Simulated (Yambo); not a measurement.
# Optical absorption of AlP with and without excitons

AlP in the cubic space group F4̄3m; a = 5.473 Å. Yambo solved the Bethe–Salpeter equation on PBE bands, whose empty ones were raised by 0.92 eV, with 2 filled and 2 empty bands. The dashed curve leaves the interaction of electron and hole out. All lines were widened by a Gaussian of 0.31 eV.

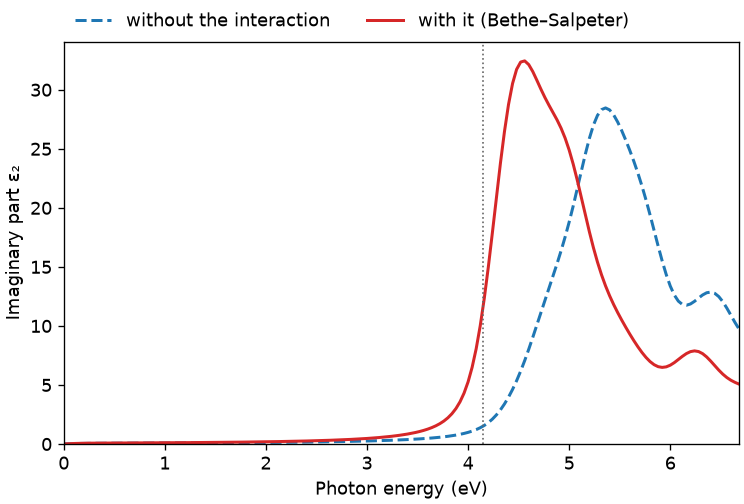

The dotted line marks the smallest vertical gap on the mesh, 4.14 eV. The interaction adds strength to the first part of the spectrum. The tallest peak lies at 4.6 eV with the interaction and at 5.4 eV without.

On a mesh of 16 × 16 × 16 k-points a binding energy isn't settled, but the trend is clear. All energies rest on the gap that was put in, which can be off by over 1 eV. Only the bands nearest the gap take part, so both curves lack strength, most of all at high energy.

Unless a measurement is named, the values are calculated.

Measured cost of this study's runs, whether or not they are used above (PBE, AlP, 2 atoms, cutoff 36 Ry), all on 4 MPI ranks of Intel Xeon Platinum 8559C (Emerald Rapids), shared host:

| program | run | k-mesh | bands | wall time |
| --- | --- | --- | --- | --- |
| Quantum ESPRESSO's pw.x | SCF | 6×6×6 | – | 1.6 s |
| Quantum ESPRESSO's pw.x | states at fixed density | 16×16×16 | 47 | 9.5 s |

Each time is that of one step. Some steps read the files of earlier runs, which need not all be listed here.
